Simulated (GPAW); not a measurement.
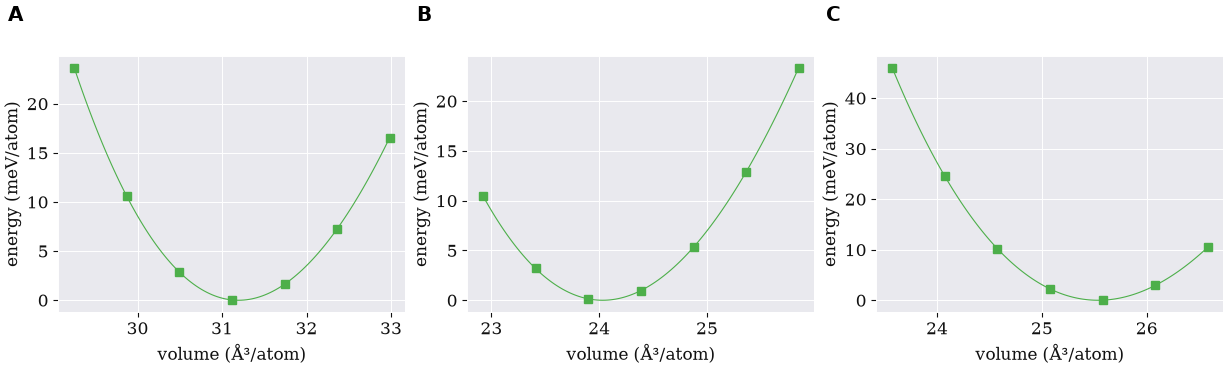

Each panel shows the energy against volume for one of these solids: Bi, Im-3m (No. 229); LaS, Fm-3m (No. 225); PbS, Pm-3m (No. 221).

Calculation (GPAW 26.7.0): PAW DFT in plane waves, on a grid or in atomic orbitals, no spin polarisation; energies at scaled volumes of the given cell, shape and fractions fixed, counted from the fit's minimum, third-order Birch-Murnaghan fit. Level: r2SCAN.

### Match the panels to the solids.

A is Bi (energy from 0.02 meV/atom to 23.65 meV/atom, V0 31.19 Å³/atom, B0 56.5 GPa); B is PbS (energy from 0.13 meV/atom to 23.34 meV/atom, V0 24.03 Å³/atom, B0 60.9 GPa); C is LaS (energy from 0.02 meV/atom to 46.01 meV/atom, V0 25.54 Å³/atom, B0 84.4 GPa).

For Bi, limits of the calculation: the fit and the printed pressures don't fully agree, or the minimum lies near the end of the range; spin-orbit coupling left out, heavy elements.

For LaS, limits of the calculation: compensation charges of f shells cut short; the fit and the printed pressures don't fully agree, or the minimum lies near the end of the range.

For PbS, limits of the calculation: the fit and the printed pressures don't fully agree, or the minimum lies near the end of the range; spin-orbit coupling left out, heavy elements.

Cost: 3 timed runs behind this (r2SCAN equation of state) needed 2.8 to 11 min of wall time each, on one thread of Arm Neoverse V1 or Arm Neoverse V2. The hosts were shared with other jobs.
